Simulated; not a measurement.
# AlSiH3BrNO: how energies converge with the basis set

How large a basis does AlSiH3BrNO need? Two functionals are run in growing sets.

Method: one geometry, several basis sets; program: unnamed code, Gaussian basis.

Levels to be run: PBE0-D4/def2-SVP; ωB97M-V/def2-SVP; PBE0-D4/def2-QZVPP; ωB97M-V/def2-QZVPP; the functionals' def2-TZVPP values are taken from earlier runs.

## Step 1: Structure used throughout

The geometry comes from an earlier relaxation with PBE0-D4/def2-TZVP; it is a stationary point, not always the lowest conformer.

SMILES `N[Si]1(Br)[O][AlH]1`, 8 atoms, charge 0, spin multiplicity 1.

Atoms are counted from 1 here; the program's logs count them from 0.

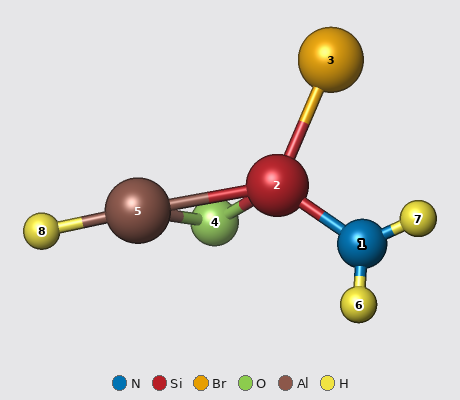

The geometry (nitrogen blue, silicon red, bromine amber, oxygen green, aluminium brown, hydrogen yellow); atoms are numbered from 1 in the order of the file.

Geometry (Å):

```mol
AlBrH3NOSi
  3D, bonds by distance, orders not assigned

  8  8  0  0  0  0  0  0  0  0999 V2000
   -0.4778    0.7304    1.3915 N   0  0
    0.3762   -0.0845    0.1807 Si  0  0
    2.1213   -0.9438    1.2771 Br  0  0
   -0.4992   -1.1762   -0.7111 O   0  0
    0.1190   -0.2630   -2.0762 Al  0  0
   -1.3274    1.2372    1.2094 H   0  0
   -0.0792    0.9195    2.2950 H   0  0
   -0.1407   -0.4767   -3.6222 H   0  0
  1  2  8  0
  2  3  8  0
  2  4  8  0
  4  5  8  0
  1  6  8  0
  1  7  8  0
  5  8  8  0
  2  5  8  0
M  END
```

## Step 2: PBE0-D4 in def2-SVP

The input, in.yaml:

```yaml
crystal:
  periodic: [false, false, false]
  atoms:
    - {symbol: N, position_ang: [-0.477810, 0.730436, 1.391545]}
    - {symbol: Si, position_ang: [0.376186, -0.084464, 0.180699]}
    - {symbol: Br, position_ang: [2.121282, -0.943785, 1.277097]}
    - {symbol: O, position_ang: [-0.499214, -1.176244, -0.711090]}
    - {symbol: Al, position_ang: [0.119014, -0.262989, -2.076154]}
    - {symbol: H, position_ang: [-1.327425, 1.237223, 1.209361]}
    - {symbol: H, position_ang: [-0.079185, 0.919451, 2.295018]}
    - {symbol: H, position_ang: [-0.140747, -0.476728, -3.622174]}
basis:
  gaussian: {orbitals: def2-SVP}
hamiltonian: {xc: pbe0, dispersion: d4}
output: {orbitals: {seedname: orbitals}}
```

The run is started by

```bash
$ dft run in.yaml --threads 4 --pin off --events-out ev --progress --plain --max-ram 10444MiB
```

What it wrote:

```text
Functional definition: PBE0
  name "PBE0"
  cite "Adamo & Barone, J. Chem. Phys. 110, 6158 (1999) doi:10.1063/1.478522"
  cite "Perdew, Burke & Ernzerhof, Phys. Rev. Lett. 77, 3865 (1996) doi:10.1103/PhysRevLett.77.3865"
  parent pbe
  parameter a = 0.25
  parameter kappa = 0.804
  parameter beta = 0.06672455060314922
  exchange = (1 - a)*pbe_x(kappa = kappa, mu = beta*pi^2/3) + a*exact_x
  correlation = pbe_c(beta = beta)
1052 factors; integrals over basis functions are off by at most 1.1e-3 eV
mean field evaluation 1: about -88065.1651 eV, gradient 7.2e1 eV
mean field evaluation 2: about -88007.1267 eV, gradient 1.7e2 eV
mean field evaluation 4: about -88074.8641 eV, gradient 1.6e1 eV
mean field evaluation 8: about -88075.4208 eV, gradient 9.8e-1 eV
mean field evaluation 16: about -88075.4234 eV, gradient 3.2e-4 eV
mean field -88075.42339574 eV, -3236.7121101274 hartree, gradient 3.4e-5 eV, S^2 0.000000; 0 other end points of the search recorded, 0 dependent functions left out
reference -88075.42342686 eV, -3236.7121112709 hartree; 40, 40 occupied and 71, 71 virtual orbitals, 1052 factors
Total energy: -88075.62608600 eV, -3236.7195588571 hartree
```

Run time: 0.85 s. Hardware: 4 threads, shared host.

## Step 3: ωB97M-V in def2-SVP

in.yaml, as its differences from that of step 2:

```diff
@@ -13,3 +13,3 @@
   gaussian: {orbitals: def2-SVP}
-hamiltonian: {xc: pbe0, dispersion: d4}
+hamiltonian: {xc: {name: wB97M-V}}
 output: {orbitals: {seedname: orbitals}}
```

Same command.

What it wrote, cut to the lines that bear on the results:

```text
Functional definition: wB97M-V
  name "wB97M-V"
  cite "Mardirossian & Head-Gordon, J. Chem. Phys. 144, 214110 (2016) doi:10.1063/1.4952647"
  cite "Becke, J. Chem. Phys. 107, 8554 (1997) doi:10.1063/1.475007"
  cite "Vydrov & Van Voorhis, J. Chem. Phys. 133, 244103 (2010) doi:10.1063/1.3521275"
  # Of w^i u^j: cxij and so on, Table III.
[...]
  gx(w, u) = 1 - cx + cx01*u + cx10*w
  gss(w, u) = css00 + css04*u^4 + css10*w + css20*w^2 + css43*w^4*u^3
  gos(w, u) = cos00 + cos10*w + (cos20 + cos21*u)*w^2 + (cos60 + cos61*u)*w^6
[...]
      + integral(e_c_pw_mod_opposite_spin*gos(b97_w_opposite, b97_u_opposite)) + vv10(b, c)
1052 factors; integrals over basis functions are off by at most 1.1e-3 eV
295 factors; integrals over basis functions are off by at most 8.7e-6 eV
[...]
mean field -88087.97193925 eV, -3237.1732605957 hartree, gradient 4.3e-5 eV, S^2 0.000000; 0 other end points of the search recorded, 0 dependent functions left out
reference -88087.97198770 eV, -3237.1732623760 hartree; 40, 40 occupied and 71, 71 virtual orbitals, 1052 factors
Total energy: -88087.97198770 eV, -3237.1732623760 hartree
```

Run time: 2.9 s. Hardware: 4 threads, shared host.

## Step 4: PBE0-D4 in def2-QZVPP

in.yaml, as its differences from that of step 3:

```diff
@@ -12,4 +12,4 @@
 basis:
-  gaussian: {orbitals: def2-SVP}
-hamiltonian: {xc: {name: wB97M-V}}
+  gaussian: {orbitals: "def2-QZVPP.json"}
+hamiltonian: {xc: pbe0, dispersion: d4}
 output: {orbitals: {seedname: orbitals}}
```

Same command.

What it wrote:

```text
Functional definition: PBE0
  name "PBE0"
  cite "Adamo & Barone, J. Chem. Phys. 110, 6158 (1999) doi:10.1063/1.478522"
  cite "Perdew, Burke & Ernzerhof, Phys. Rev. Lett. 77, 3865 (1996) doi:10.1103/PhysRevLett.77.3865"
  parent pbe
  parameter a = 0.25
  parameter kappa = 0.804
  parameter beta = 0.06672455060314922
  exchange = (1 - a)*pbe_x(kappa = kappa, mu = beta*pi^2/3) + a*exact_x
  correlation = pbe_c(beta = beta)
1872 factors; their error is unknown
mean field evaluation 1: about -88082.1309 eV, gradient 8.7e1 eV
mean field evaluation 2: about -87994.8627 eV, gradient 2.0e2 eV
mean field evaluation 4: about -88094.7727 eV, gradient 2.3e1 eV
mean field evaluation 8: about -88095.7004 eV, gradient 1.7e-1 eV
mean field evaluation 16: about -88095.8905 eV, gradient 1.3e-4 eV
mean field -88095.89052247 eV, -3237.4642631616 hartree, gradient 2.2e-5 eV, S^2 0.000000; 0 other end points of the search recorded, 0 dependent functions left out
reference -88095.89056321 eV, -3237.4642646588 hartree; 40, 40 occupied and 393, 393 virtual orbitals, 1872 factors
Total energy: -88096.09322236 eV, -3237.4717122450 hartree
```

It took 6.5 s on 4 threads, shared host; peak memory 1.9 GiB.

## Step 5: ωB97M-V in def2-QZVPP

in.yaml, as its differences from that of step 4:

```diff
@@ -13,3 +13,3 @@
   gaussian: {orbitals: "def2-QZVPP.json"}
-hamiltonian: {xc: pbe0, dispersion: d4}
+hamiltonian: {xc: {name: wB97M-V}}
 output: {orbitals: {seedname: orbitals}}
```

The command is unchanged.

What it wrote, cut to the lines that bear on the results:

```text
Functional definition: wB97M-V
  name "wB97M-V"
  cite "Mardirossian & Head-Gordon, J. Chem. Phys. 144, 214110 (2016) doi:10.1063/1.4952647"
  cite "Becke, J. Chem. Phys. 107, 8554 (1997) doi:10.1063/1.475007"
  cite "Vydrov & Van Voorhis, J. Chem. Phys. 133, 244103 (2010) doi:10.1063/1.3521275"
  # Of w^i u^j: cxij and so on, Table III.
[...]
  gx(w, u) = 1 - cx + cx01*u + cx10*w
  gss(w, u) = css00 + css04*u^4 + css10*w + css20*w^2 + css43*w^4*u^3
  gos(w, u) = cos00 + cos10*w + (cos20 + cos21*u)*w^2 + (cos60 + cos61*u)*w^6
[...]
      + integral(e_c_pw_mod_opposite_spin*gos(b97_w_opposite, b97_u_opposite)) + vv10(b, c)
1778 factors; their error is unknown
362 factors; integrals over basis functions are off by at most 2.0e-5 eV
[...]
mean field -88108.37796718 eV, -3237.9231682904 hartree, gradient 8.7e-5 eV, S^2 0.000000; 0 other end points of the search recorded, 0 dependent functions left out
reference -88108.37803419 eV, -3237.9231707529 hartree; 40, 40 occupied and 393, 393 virtual orbitals, 1778 factors
Total energy: -88108.37803419 eV, -3237.9231707529 hartree
```

Run time: 13 s. Hardware: 4 threads, shared host; peak memory 2.2 GiB.

## Step 6: Functionals by basis

The def2-TZVPP values come from earlier runs at the same geometry.

```csv
functional,basis,functions,energy (eV),from the largest (eV),HOMO (eV),LUMO (eV)
PBE0-D4,def2-SVP,111,-88075.6261,20.467,-6.12,-1.44
PBE0-D4,def2-TZVPP,236,-88093.9625,2.131,-6.21,-1.58
PBE0-D4,def2-QZVPP,433,-88096.0932,0.000,-6.25,-1.64
ωB97M-V,def2-SVP,111,-88087.9720,20.406,-8.07,0.31
ωB97M-V,def2-TZVPP,236,-88106.3366,2.041,-8.18,0.08
ωB97M-V,def2-QZVPP,433,-88108.3780,0.000,-8.22,-0.12
```

## Step 7: Summary of results

| quantity | value |
| --- | --- |
| PBE0-D4: double and triple zeta above quadruple | 20.47, 2.13 eV |
| ωB97M-V: double and triple zeta above quadruple | 20.41, 2.04 eV |

What this shows: For PBE0-D4 the step from double to triple zeta gains 18.34 eV and the next only 2.13 eV. Total energies overstate the basis error of differences, where much of it tends to cancel.

For PBE0-D4 the largest set took about 8 times as long as the smallest (6.5 s against 0.85 s).
